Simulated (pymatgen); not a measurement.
# X-ray and neutron powder patterns of GaBO₃

GaBO₃ (space group R3̄c, No. 167), a = 4.566 Å and c = 14.176 Å. The two patterns below are simulations from the same structure, for Cu Kα₁ radiation (1.5406 Å) and neutrons of 1.225 Å (without magnetic scattering). The axis Q = 4π sin θ/λ doesn’t depend on the wavelength, so lines of the same planes stand at the same place.

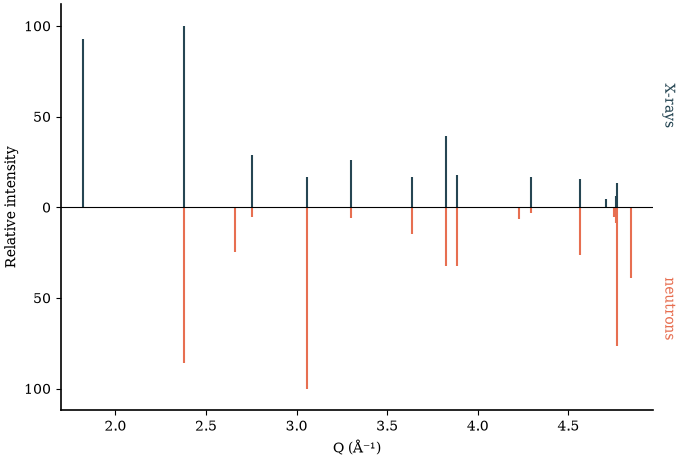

In the range that both cover, (104) (d = 2.639 Å) is the strongest line with X-rays and (113) (d = 2.056 Å) with neutrons. (113) goes from 17 % with X-rays to 100 % with neutrons. X-rays scatter from electrons, so Ga with 31 of them outweighs B with 5, and the atoms' scattering falls off towards high Q. Neutrons scatter from nuclei, without such a fall-off, and with scattering lengths that have nothing to do with the number of electrons: 7.3 fm for Ga, 5.8 fm for O and 5.3 fm for B. The X-ray pattern was computed with B factors of 1.1 to 1.6 Å², the neutron pattern with B factors of 0.3 to 0.6 Å². Both patterns are scaled to their strongest line in the range shown; lines under about 2 % are missing.

Run times and hardware (pymatgen, GaBO3), all on 1 thread of Arm Neoverse N1, shared host:

| run | wall time |
| --- | --- |
| X-ray powder pattern | 2.4 s |
| neutron powder pattern | 2.4 s |
